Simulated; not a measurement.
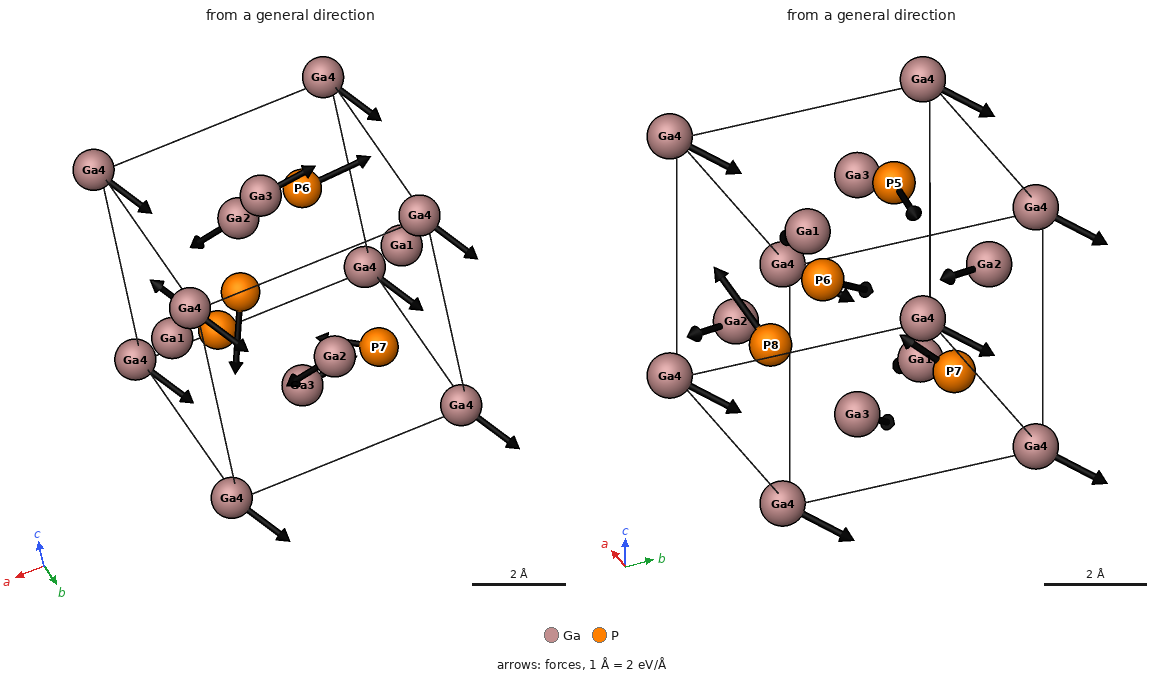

Spheres-only representation of a periodic structure, projected from two general directions. The parallelepiped is the simulation cell. The arrows are the computed forces on the atoms.

System: GaP. The numbers come from DFT r2SCAN, scalar-relativistic, plane waves, PAW, using a kinetic-energy cutoff of 500 eV, 6×6×6 k-points, Gaussian smearing of 0.05 eV, no spin polarisation.

Is the structure at a minimum of the energy?

No. The atoms still feel forces of up to about 3 eV/Å, far above a usual threshold of 0.01 to 0.03 eV/Å.

Average the force magnitudes by element.

Mean magnitudes: about Ga 1.9 eV/Å, P 2.6 eV/Å.

It goes back to a structure as deposited in the Crystallography Open Database. The cell was then strained or its atoms displaced on purpose. The program was used for an electronic-structure calculation on it.

Cost: the r2SCAN single point behind this (8 atoms in its input) needed 94 s (wall time) on 2 threads of Arm Neoverse V1, with a peak memory of 1.1 GiB. The host was shared, so the time is rough. The program was a development build.
